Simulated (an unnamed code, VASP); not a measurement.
# Cross-check of CaF2 (Fluorite) between VASP and the unnamed code

One calculation is typed for both programs; each brings its own data sets and cutoff. How far apart do they land? The cell comes out of the VASP series on this material, whose earlier steps may have relaxed, scaled or displaced it; both programs get it as it stands.

Program: the unnamed code. Level of theory: plane waves, with VASP 6.6.1 beside it; relaxation of cell and atoms at LDA. Results are calculated unless marked as measured.

**1. Set-up**

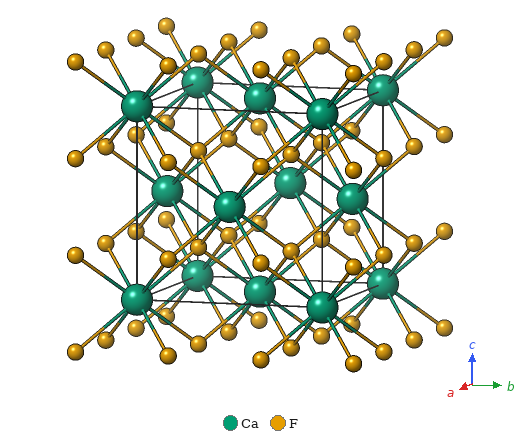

The starting structure, seen slightly off an axis (calcium teal, fluorine orange). This picture shows the conventional cell, with its axes. Some periodic images of atoms are drawn too.

**2. The unnamed code: relaxation of cell and atoms, LDA**

The unnamed code runs on its default PAW (the set named soft_2) files.

The relaxed volume is the usual yardstick between codes: its relative difference is about their pressure difference at one cell divided by the bulk modulus.

File input.yaml:

```yaml
crystal:
  lattice:
    - [0.0, 2.6688892328, 2.6688892328]
    - [2.6688892328, 0.0, 2.6688892328]
    - [2.6688892328, 2.6688892328, 0.0]
  atoms:
    - { symbol: Ca, position: [0.0, 0.0, 0.0] }
    - { symbol: F, position: [0.75, 0.75, 0.75] }
    - { symbol: F, position: [0.25, 0.25, 0.25] }
hamiltonian:
  xc: lda
  pseudopotentials: { kind: paw }
kpoints:
  mp_grid: { grid: [8, 8, 8] }
scf:
  occupations: { method: gaussian, width: 0.03 }
relax:
  f_tol: 0.01
  max_steps: 60
  cell: { stress_tol: 0.05 }
output:
  forces: true
  stress: true
  write_density: true
  write_potential: true
  elf: true
  volumetric_format: npy
```

The run is started by

```sh
$ dft run input.yaml --threads 4 --pin off --max-ram 9216MiB --backend cpu --events-out ev --progress --plain --runs-dir out
```

Numbers of over 12 decimals in the logs are rounded to 6 here.

The log of the run:

```text
Engine: dft, aarch64-unknown-linux-gnu
Pseudopotentials: kind: paw
Pseudopotential: Ca, paw, valence charge 10, recommended cutoff 420 eV (normal), Ca.paw
Pseudopotential: F, paw, valence charge 7, recommended cutoff 420 eV (normal), F.paw
Functional definition: SPW92
  exchange = slater_x
  correlation = pw_c
Crystal: 3 atoms, lattice volume = 38.021 Å³
Basis set: ecut = 420 eV, 725 PW (Γ)
Bands: 16, of which v1, the nominal top of the filled ones, is band 12 counted from 1 (11 counted from 0)
Symmetry: 48 space group operations
Space group: Fm-3m (ITA 225), of the structure as read, at distance tolerance 3.4e-5 Å
k-points: 29 of 512
Non-local potential: Ca, projectors of the file, l = 0: 3, l = 1: 2, l = 2: 2
Non-local potential: F, projectors of the file, l = 0: 2, l = 1: 2, l = 2: 1
PAW form: soft (Blöchl's): semilocal exchange-correlation on the pseudo side does not see the compensation charge
PAW frozen core: Ca, regenerated for the run's functional, and the local potential with it (the file was generated under x = pbe(κ = 0.804, μ = 0.219515), c = pbe(β = 0.066725))
PAW frozen core: F, regenerated for the run's functional, and the local potential with it (the file was generated under x = pbe(κ = 0.804, μ = 0.219515), c = pbe(β = 0.066725))
PAW one-centre angular grid: Ca, 110 points (default); XC on 64 Gauss nodes
PAW one-centre angular grid: F, 110 points (default); XC on 64 Gauss nodes
Initial density: superposition of atomic densities (neutral atoms: chi_scale 0, normalization atom), corrected by the library's trained network
Initial wavefunctions: pseudopotential atomic-orbital guess
Functional: x = slater, c = lda
SCF iter   1: F=—  HF=-3366.688117 eV  |F-HF|=—  |Δ(HF+E_count)|=         —  Δρ=1.96e-2  dr2=1.04e-1  ethr=1.77e-3  ⟨swp⟩=6.4  Hψ=2845  notcnv=0
preconditioner: auto → none  [insulator: Δε(μ)=7.065 eV  Ē_g=18.348 eV  σ=0.030 eV  W_gap=1.00  n_scr=14 (ndim 8)  ℏωp=28.2 eV  f_vac=0.104  D(μ)=0.00/eV (n_scr^D=0)  ε∞_Penn≈3.4]
SCF iter   2: F=—  HF=-3366.661624 eV  |F-HF|=—  |Δ(HF+E_count)|=   2.65e-2  Δρ=1.02e-2  dr2=1.87e-2  ethr=4.32e-4  ⟨swp⟩=2.0  Hψ=1100  notcnv=0
SCF iter   3: F=—  HF=-3366.655572 eV  |F-HF|=—  |Δ(HF+E_count)|=   6.05e-3  Δρ=2.03e-3  dr2=7.96e-4  ethr=7.81e-5  ⟨swp⟩=2.0  Hψ=782  notcnv=0
SCF iter   4: F=—  HF=-3366.655333 eV  |F-HF|=—  |Δ(HF+E_count)|=   2.40e-4  Δρ=4.81e-4  dr2=2.38e-5  ethr=3.32e-6  ⟨swp⟩=2.5  Hψ=788  notcnv=0
SCF iter   5: F=—  HF=-3366.655326 eV  |F-HF|=—  |Δ(HF+E_count)|=   6.46e-6  Δρ=3.34e-5  dr2=1.67e-7  ethr=9.92e-8  ⟨swp⟩=2.3  Hψ=702  notcnv=0
SCF iter   6: F=-3366.655326 eV  HF=-3366.655326 eV  |F-HF|=2.17e-9  |Δ(HF+E_count)|=   5.41e-9  Δρ=3.33e-6  dr2=2.80e-9  ethr=4.17e-10  ⟨swp⟩=7.8  Hψ=2523  notcnv=0
SCF 1 converged in 6 iterations: F = -3366.655326 eV  dr2 = 2.80e-9
  greatest PAW one-centre occupation: 0.996 electrons in one spin orbital (limit 2), on the Ca atom at site 0 (counted from 0), in its partial waves of l = 0
relax step   1: F+E_penalty+E_count = -3366.65532613 eV  Δ(F+E_penalty+E_count) = +0.000e0 eV  max|allowed force component| = 8.481e-18 eV/Å  Δτ_max = 0.0000 Å  P = -0.666 GPa  Ω = 38.021 Å³  (6 SCF iters, dr2 threshold 1.00e-7 eV, accepted)
[...]
relax step   2: F+E_penalty+E_count = -3366.65687127 eV  Δ(F+E_penalty+E_count) = -1.545e-3 eV  max|allowed force component| = 4.356e-17 eV/Å  Δτ_max = 0.0000 Å  P = -0.101 GPa  Ω = 37.825 Å³  energy of the carried Pulay correction = +1.076e-3 eV  (4 SCF iters, dr2 threshold 3.00e-7 eV, accepted)
[...]
relax step   3: F+E_penalty+E_count = -3366.65707482 eV  Δ(F+E_penalty+E_count) = -2.036e-4 eV  max|allowed force component| = 4.433e-17 eV/Å  Δτ_max = 0.0000 Å  P = +0.002 GPa  Ω = 37.790 Å³  energy of the carried Pulay correction = +1.269e-3 eV  (4 SCF iters, dr2 threshold 2.57e-8 eV, accepted)
[...]
relax step   4: F+E_penalty+E_count = -3366.65595694 eV  Δ(F+E_penalty+E_count) = +1.118e-3 eV  max|allowed force component| = 3.624e-17 eV/Å  Δτ_max = 0.0000 Å  P = -0.060 GPa  Ω = 37.790 Å³  stress off target by 6.02e-2 GPa  SCF on the basis re-selected at this cell (its energy is not comparable with the rows above)  (5 SCF iters)
[...]
relax step   5: F+E_penalty+E_count = -3366.65607270 eV  Δ(F+E_penalty+E_count) = -1.158e-4 eV  max|allowed force component| = 4.375e-17 eV/Å  Δτ_max = 0.0000 Å  P = -0.003 GPa  Ω = 37.770 Å³  energy of the carried Pulay correction = +1.118e-4 eV  (4 SCF iters, dr2 threshold 9.07e-9 eV, accepted)
[...]
relax step   6: F+E_penalty+E_count = -3366.65607270 eV  Δ(F+E_penalty+E_count) = -2.565e-10 eV  max|allowed force component| = 3.778e-17 eV/Å  Δτ_max = 0.0000 Å  P = -0.005 GPa  Ω = 37.770 Å³  stress off target by 5.14e-3 GPa  SCF on the basis re-selected at this cell (its energy is not comparable with the rows above)  (5 SCF iters)
basis re-selected at this cell: Δ(F+E_penalty+E_count) = -2.565e-10 eV, ΔP = -0.002 GPa vs the last step (what re-selecting the basis moved, of the pressure what is left beyond the Pulay correction that the steps carried, after the strain that the cell walked since its last selection, with what the two solves' SCF thresholds leave and, on support functions, any second-order correction that the steps lacked; it is no  [...]
SCF converged after 5 iterations
Free energy (F): -3366.656073 eV
Harris-Foulkes:  -3366.656073 eV  (|F-HF|=4.55e-12)
Internal energy: -3366.656073 eV  (E = F + TS)
E sigma→0 (E₀):  -3366.656073 eV
Fermi energy:    7.344724 eV
--- Per-component energies (eV) ---
  E_band       = -173.913326
  E_kinetic    = 691.832896
  E_local      = -1725.576208  (includes V_loc(G=0)·N_el)
  E_nonlocal   = 218.438276
  E_hartree    = 608.372462
  E_xc         = -293.504381
  E_vxc        = -374.962395  (∫ρ·V_xc dr)
  E_paw        = -1191.637564  (= ΣΔE_a)
  E_vpaw       = -200.394942  (= ΣTr[D̂ρ^β])
  E_aug_tail   = 0.004083  (compensation charges beyond the density's cutoff)
  E_ewald      = -1675.095306
  E_core_change = 0.509669  (= ΣΔE_core)
  E_smearing   = -0.000000  (= −TS)
  E_closure    = -0.000000  (closes the sum)
  Σ components = -3366.656073   (vs F -3366.656073, Δ=0.00e0)
--- Forces (eV/Å), atoms counted from 1 ---
  atom   1  Ca    -0.00000000     0.00000000     0.00000000
  atom   2  F     -0.00000000    -0.00000000    -0.00000000
  atom   3  F      0.00000000     0.00000000     0.00000000
  max |Σ_I F_I| component: 4.63e-18 eV/Å
--- Stress (GPa, compression-positive) ---
       -0.005138       0.000000       0.000000
       -0.000000      -0.005138       0.000000
       -0.000000       0.000000      -0.005138
  P = ⅓ Tr σ = -0.0051 GPa (-0.051 kbar)
--- Band table (eV; the first three rows and the last of 29) ---
  k-point 0: bands = [... 8 lower, 1.2407, 3.3831, 3.3831, 3.3831, 11.0353, 12.9775, 12.9775, 15.4571]
  k-point 1: bands = [... 8 lower, 1.3986, 3.1779, 3.3010, 3.3010, 11.4535, 13.0192, 13.0192, 15.2851]
  k-point 2: bands = [... 8 lower, 1.7693, 2.7511, 3.0975, 3.0975, 12.3750, 13.1162, 13.1162, 15.0034]
  k-point 28: bands = [... 8 lower, 2.5117, 2.5117, 3.3305, 3.5510, 12.0941, 13.6735, 13.9753, 13.9753]
--- Relaxed structure (4 steps of the walk, 4 accepted, 2 SCFs on fresh bases) ---
  F+E_penalty+E_count = -3366.65607270 eV   max|allowed force component| = 3.778e-17 eV/Å   (the final SCF, on the basis selected at the relaxed cell)
  cell:  # Å, volume = 37.7700 Å³
    - [0, 2.663006, 2.663006]
    - [2.663006, 0, 2.663006]
    - [2.663006, 2.663006, 0]
  atoms:
    - { symbol: Ca, position: [0, 0, 0] }
    - { symbol: F, position: [0.75, 0.75, 0.75] }
    - { symbol: F, position: [0.25, 0.25, 0.25] }
```

Run time: 2.5 s. Hardware: 4 threads of Arm Neoverse V1, shared host; peak memory 0.3 GiB; 7.5 s of CPU time.

**3. VASP: relaxation of cell and atoms, LDA**

The same cell, functional (in two slightly different forms), mesh and smearing now go to VASP, with its own data sets and cutoff.

Lines of VASP's logs that name or quote its potential files are left out.

File INCAR:

```
SYSTEM = CaF2
PREC = Accurate
ENCUT = 520
EDIFF = 1E-06
NELM = 100
ISMEAR = 0
SIGMA = 0.03
LREAL = .FALSE.
ALGO = Normal
GGA = CA
NBANDS = 18
LORBIT = 11
LWAVE = .FALSE.
LCHARG = .FALSE.
KPAR = 2
IBRION = 2
NSW = 50
ISIF = 3
EDIFFG = -0.01
```

File POSCAR:

```
CaF2
1.0
    0.0000000000      2.6688892328      2.6688892328
    2.6688892328      0.0000000000      2.6688892328
    2.6688892328      2.6688892328      0.0000000000
Ca F
1 2
Direct
    0.0000000000      0.0000000000      0.0000000000
    0.7500000000      0.7500000000      0.7500000000
    0.2500000000      0.2500000000      0.2500000000
```

File KPOINTS:

```
Automatic mesh
0
Gamma
8 8 8
0 0 0
```

The projector-augmented-wave data sets are Ca_sv and F (LDA family, release 64).

The run is started by

```sh
$ mpirun -np 2 vasp_std
```

The log of the run:

```text
[banner, memory and clock lines left out]
running    2 mpi-ranks, on    1 nodes
 distrk:  each k-point on    1 cores,    2 groups
 distr:  one band on    1 cores,    1 groups

 POSCAR found type information on POSCAR CaF
 POSCAR found :  2 types and       3 ions
 LDA part: xc-table for (Slater(with rela. corr.)+CA(PZ))
 , standard interpolation
 POSCAR, INCAR and KPOINTS ok, starting setup
 FFT: planning ... GRIDC
 FFT: planning ... GRID_SOFT
 FFT: planning ... GRID
 WAVECAR not read
 entering main loop
       N       E                     dE             d eps       ncg     rms          rms(c)
DAV:   1     0.213587599256E+03    0.21359E+03   -0.13876E+04  1044   0.137E+03
DAV:   2    -0.100876920806E+02   -0.22368E+03   -0.21844E+03  1308   0.368E+02
DAV:   3    -0.199001218618E+02   -0.98124E+01   -0.97850E+01  1112   0.823E+01
DAV:   4    -0.202834580692E+02   -0.38334E+00   -0.38292E+00  1736   0.123E+01
DAV:   5    -0.202873537433E+02   -0.38957E-02   -0.38954E-02  1146   0.133E+00    0.770E+00
DAV:   6    -0.190688197472E+02    0.12185E+01   -0.53219E+00  1070   0.164E+01    0.303E+00
DAV:   7    -0.190270489663E+02    0.41771E-01   -0.15726E-01  1232   0.373E+00    0.165E+00
DAV:   8    -0.190068003293E+02    0.20249E-01   -0.30676E-02  1276   0.195E+00    0.169E-01
DAV:   9    -0.190072126520E+02   -0.41232E-03   -0.42887E-03  1416   0.506E-01    0.112E-01
DAV:  10    -0.190073576711E+02   -0.14502E-03   -0.40022E-04  1178   0.169E-01    0.217E-02
DAV:  11    -0.190073637040E+02   -0.60329E-05   -0.24718E-05  1182   0.522E-02    0.977E-03
DAV:  12    -0.190073629392E+02    0.76475E-06   -0.93023E-06  1660   0.283E-02
   1 F= -.19007363E+02 E0= -.19007363E+02  d E =-.190074E+02
 curvature:   0.00 expect dE= 0.000E+00 dE for cont linesearch  0.000E+00
 trial: gam= 0.00000 g(F)=  0.540E-47 g(S)=  0.129E-04 ort = 0.000E+00 (trialstep = 0.100E+01)
 search vector abs. value=  0.129E-04
 reached required accuracy - stopping structural energy minimisation
```

OUTCAR, selected parts (step 3):

```text
ion  position               nearest neighbor table
   1  0.000  0.000  0.000-   2 2.31   2 2.31   2 2.31   2 2.31   3 2.31   3 2.31   3 2.31   3 2.31

  LATTYP: Found a face centered cubic cell.
 ALAT       =     5.3377784656

 Subroutine GETGRP returns: Found 48 space group operations
 (whereof 48 operations were pure point group operations)

The static configuration has the point symmetry O_h .

 Found     29 irreducible k-points:

   k-points           NKPTS =     29   k-points in BZ     NKDIM =     29   number of bands    NBANDS=     18

   dimension x,y,z NGX =    28 NGY =   28 NGZ =   28
   dimension x,y,z NGXF=    56 NGYF=   56 NGZF=   56

   ENCUT  =  520.0 eV  38.22 Ry    6.18 a.u.   7.02  7.02  7.02*2*pi/ulx,y,z

   NELECT =      24.0000    total number of electrons

 k-points in reciprocal lattice and weights: Automatic mesh
   0.00000000  0.00000000  0.00000000       0.002
   0.12500000  0.00000000  0.00000000       0.016
   0.25000000  0.00000000  0.00000000       0.016
   0.37500000  0.00000000  0.00000000       0.016
   0.50000000  0.00000000  0.00000000       0.008
   0.12500000  0.12500000  0.00000000       0.012
   0.25000000  0.12500000  0.00000000       0.047
   0.37500000  0.12500000  0.00000000       0.047
   0.50000000  0.12500000  0.00000000       0.047
[...]
-0.37500000  0.50000000  0.12500000       0.023
  -0.25000000  0.50000000  0.25000000       0.012

 average (electrostatic) potential at core
       1 -44.9618       2 -76.5062       3 -76.5062

 E-fermi :  -0.7343

 k-point     1 :       0.0000    0.0000    0.0000
  band No.  band energies     occupation
    ...
      8      -3.3710      2.00000
      9      -3.3710      2.00000
     10      -1.2394      2.00000
     11      -1.2394      2.00000
     12      -1.2394      2.00000
     13       6.3469      0.00000
     14       8.3140      0.00000
     15       8.3140      0.00000
     16      10.7791      0.00000
     17      10.7791      0.00000
    ...

 k-point     2 :       0.1250    0.0000    0.0000
  band No.  band energies     occupation
    ...
      8      -3.2896      2.00000
      9      -3.2142      2.00000
     10      -1.4444      2.00000
     11      -1.3205      2.00000
     12      -1.3205      2.00000
     13       6.7650      0.00000
     14       8.3555      0.00000
     15       8.3555      0.00000
     16      10.6069      0.00000
     17      10.7287      0.00000
    ...

 k-point     3 :       0.2500    0.0000    0.0000
  band No.  band energies     occupation
    ...
      8      -3.0788      2.00000
      9      -2.8447      2.00000
     10      -1.8701      2.00000
     11      -1.5230      2.00000
     12      -1.5230      2.00000
     13       7.6884      0.00000
     14       8.4520      0.00000
     15       8.4520      0.00000
     16      10.3251      0.00000
     17      10.6094      0.00000
    ...

  Total       -0.0163224     -0.0163224     -0.0163224      0.0000000      0.0000000     -0.0000000
  in kB       -0.6878169     -0.6878169     -0.6878169      0.0000000      0.0000000     -0.0000000
  external PRESSURE =      -0.6878169 kB  Pullay stress =       0.0000000 kB

  energy-cutoff  :      520.00
  volume of cell :       38.02
      direct lattice vectors                 reciprocal lattice vectors
     0.000000000  2.668889233  2.668889233    -0.187343856  0.187343856  0.187343856
     2.668889233  0.000000000  2.668889233     0.187343856 -0.187343856  0.187343856
     2.668889233  2.668889233  0.000000000     0.187343856  0.187343856 -0.187343856

 POSITION                                       TOTAL-FORCE (eV/Angst)
 -----------------------------------------------------------------------------------
      0.00000      0.00000      0.00000        -0.000000      0.000000     -0.000000
      4.00333      4.00333      4.00333        -0.000000     -0.000000      0.000000
      1.33444      1.33444      1.33444         0.000000      0.000000     -0.000000
 -----------------------------------------------------------------------------------
    total drift:                                0.000000      0.000000      0.000000

  FREE ENERGIE OF THE ION-ELECTRON SYSTEM (eV)
  ---------------------------------------------------
  free  energy   TOTEN  =       -19.0073629392 eV

  energy  without entropy=      -19.0073629392  energy(sigma->0) =      -19.00736294

 reached required accuracy - stopping structural energy minimisation

 total charge
# of ion       s       p       d       tot
------------------------------------------
    1        2.026   5.873   0.258   8.157
    2        1.725   4.376   0.000   6.101
    3        1.725   4.376   0.000   6.101
--------------------------------------------------
tot          5.477  14.625   0.258  20.360

[... 3 further parts left out ...]
```

**4. Differences**

Known differences besides the PAW data sets themselves: the two LDA forms differ slightly; both relaxations stop at a tolerance, which leaves soft axes loose, and VASP keeps its plane-wave basis; the cutoff is 420 eV in the unnamed code and 520 eV in VASP; the unnamed code makes its cores anew for this functional, VASP keeps those of its LDA data sets; the unnamed code adds a Pulay correction to the stress that steers its cell, VASP none. Total energies have different zeros and are not compared.

Both answers:

| quantity | unnamed code | VASP | difference |
| --- | --- | --- | --- |
| volume (Å³) | 37.77 | 38.02 | -0.66 % |
| edge a after relaxation, in the typed setting (Å) | 3.766 | 3.774 | -0.22 % |

The walks stopped with -0.01 GPa left in the unnamed code and -0.07 GPa in VASP; each walk ends within a tolerance, so the volume difference is uncertain by about these residues over the bulk modulus, most in soft cells.

**5. Summary of results**

```
difference in volume (relaxation of cell and atoms, LDA) : -0.66 %
```

In words: The difference in volume is -0.66 % (relaxation of cell and atoms, LDA), within the 1.2 % picked in this series as the mark of a large difference, as far as the stopping tolerances let one tell. Differences of this kind measure data sets and numerical settings, not the functional's error against experiment.

[Lines on the potential files, build, host, timing and source positions are cut from VASP's logs without a mark.]

[Logs are printed without paths, hosts, clocks, repeated set-up lines and the standing remarks that a program may print on its own settings, such as how far it seeks lower states.]

[Hosts, paths, dates, database ids (printed as entryN), source tags and the programs' standing remarks are cut or masked in the printed files.]
